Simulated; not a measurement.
**InP: density, localisation and related maps**

Input file:

```
crystal:
  lattice:
    - [0.0, 2.9305, 2.9305]
    - [2.9305, 0.0, 2.9305]
    - [2.9305, 2.9305, 0.0]
  atoms:
    - { symbol: In, position: [0.0, 0.0, 0.0] }
    - { symbol: P, position: [0.75, 0.75, 0.75] }
hamiltonian:
  xc: pbesol
  pseudopotentials: { kind: paw }
  dispersion: d4
kpoints:
  mp_grid: { grid: [8, 8, 8] }
scf:
  occupations: { method: fermi_dirac, width: 0.05 }
output:
  forces: true
  stress: true
  eigenvalues: true
  write_density: true
  write_potential: true
  elf: true
  volumetric_format: npy
relax:
  f_tol: 0.01
  max_steps: 40
  cell: { stress_tol: 0.05 }
```

Command:

```sh
dft run input.yaml --threads 2 --pin off --max-ram 5632MiB --backend cpu --events-out ev --progress --plain --runs-dir out
```

Below, planes, directions and counts refer to the conventional cell (a = 5.84 Å, b = 5.84 Å, c = 5.84 Å, α = 90.00°, β = 90.00°, γ = 90.00°).

The fields are those of the relaxed geometry.

Space group F-43m.

Method: Kohn-Sham DFT of a periodic cell, PBEsol with D4, built-in PAW.

In a PAW calculation such maps are meaningful between the atoms, not at the nuclei.

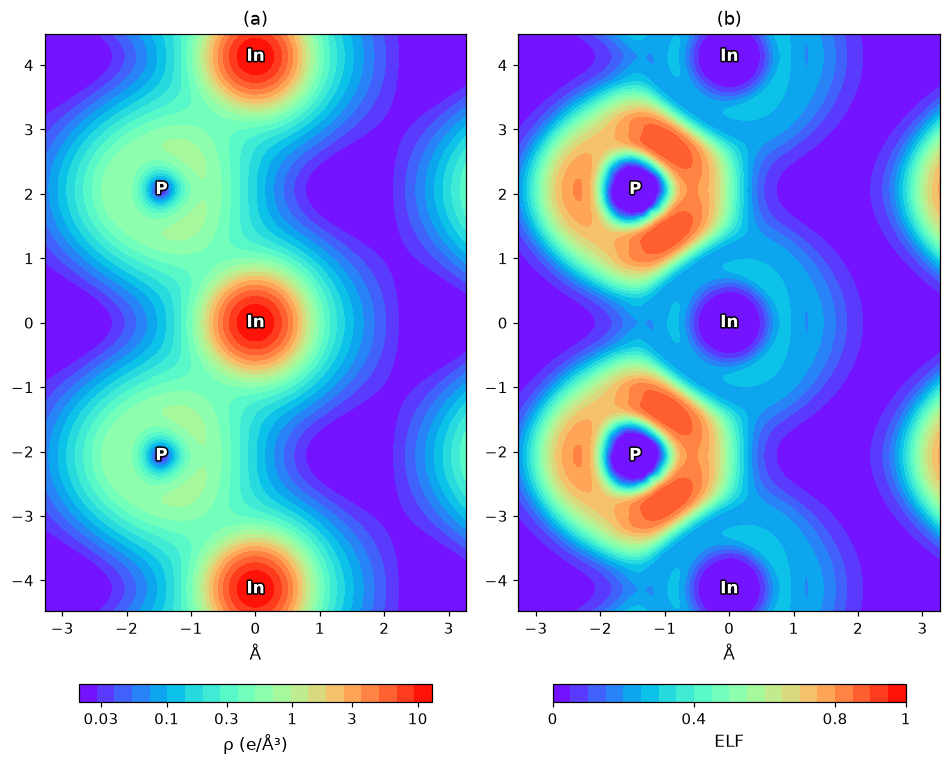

Figure 1. (a) valence electron density; (b) ELF on the (011) plane of the conventional cell.

Question: Describe what can be read from this map.

Answer:
- The plane passes through In and P nuclei.
- In–P (2.53 Å): the density is about 0.46 e/Å³ at the midpoint; the ELF peaks at about 0.90 in the valence shell of P, 0.8 Å from its nucleus, and is about 0.55 at the midpoint.
- Between the atoms the lowest density in this plane is 0.01 e/Å³.

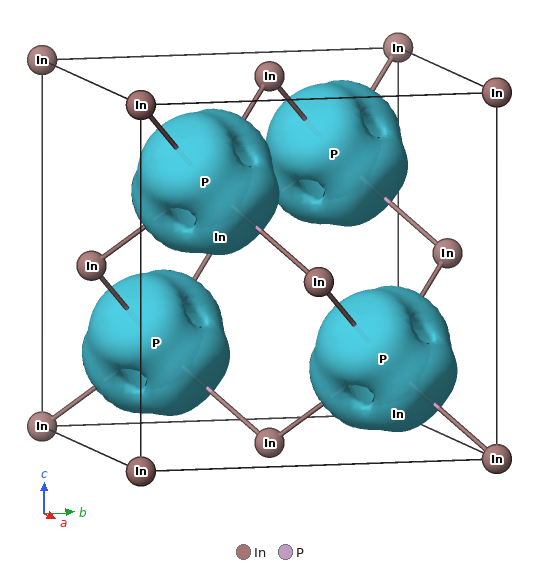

Figure 2. Isosurface of the ELF at 0.75 (cyan), seen slightly off an axis. Core shells and regions of very low density are left out. Sticks mark near contacts.

Question: Identify the bonds, lone pairs and shells in this picture.

Answer: The surface consists of four regions wrapped around P (the valence shell of each), counted in one cell of 8 atoms. Any copies at cell faces, edges or corners count once.

Question: Does the calculation make it a metal, or give it a gap?

Answer: It is gapped, with a Kohn–Sham gap of 0.66 eV on the k-point mesh, an upper bound to the gap of this method.

Cost: the PBEsol+D4 cell relaxation behind this (2 atoms in its input) took 10 s on 2 threads of Intel Xeon at 2.7 GHz, with a peak memory of 0.37 GiB. The host was shared, and the program was a development build.
